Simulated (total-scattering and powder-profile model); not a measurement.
# What X-rays and neutrons weigh differently in SbSI

SbSI, orthorhombic, space group Pnma (No. 62); a = 8.490 Å, b = 4.160 Å and c = 10.100 Å. Both functions were computed from this structure, cut at Q = 27 Å⁻¹.

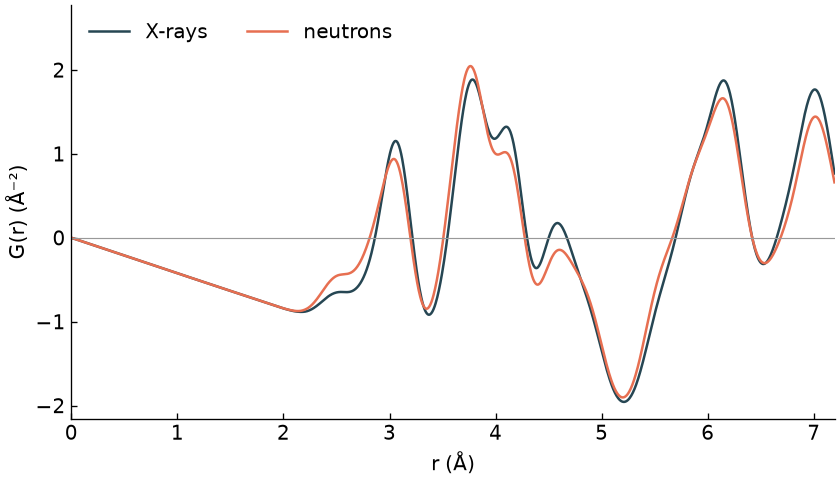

Every pair of atoms contributes at the same distance to both curves, but not with the same weight, since it counts by the product of what both atoms scatter. I–I pairs, nearest at 4.11 Å, have a weight of 1.76 with X-rays and 1.34 with neutrons (1 would be a pair of average scatterers). X-rays weigh atoms by their electrons (I 53, Sb 51 and S 16), neutrons by nuclear scattering lengths (I 5.3 fm, Sb 5.6 fm and S 2.8 fm).
